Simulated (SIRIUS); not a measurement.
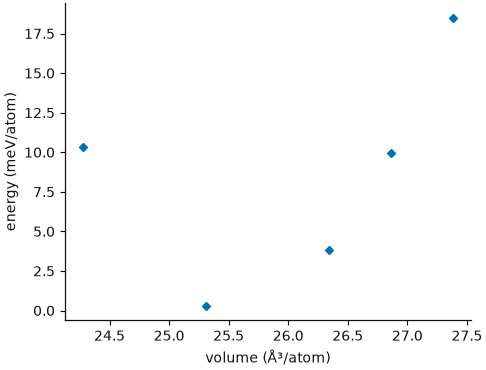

Plotted: energy against volume for CaSe, space group Fm-3m (No. 225).

Cell as given: a = 4.180 Å, b = 4.180 Å, c = 4.180 Å, α = 60.00°, β = 60.00°, γ = 60.00°; 2 atoms.

Calculation (SIRIUS 7.12.0): all-electron LAPW DFT, no spin polarisation; energies at scaled volumes of the given cell, shape and fractions fixed, counted from the fit's minimum, third-order Birch-Murnaghan fit. Level: AM05.

- k mesh: 8×8×8
- occupations: Fermi–Dirac
- smearing width: 0.05 eV
- potentials: all electron FP LAPW
- program settings: basis apw+lo standard, gk cutoff 3.5 1/bohr, pw cutoff 20 1/bohr

The points at volume 24.80 Å³/atom and 25.83 Å³/atom are left out of the plot. What values does the calculation give there?

| volume (Å³/atom) | energy (meV/atom) |
| --- | --- |
| 24.80 | 3.31 |
| 25.83 | 0.67 |

The AM05 equation of state behind this (2 atoms in its input) needed 5.6 min of wall time on one thread of Arm Neoverse V1. The host was shared with other jobs, which can slow a run.
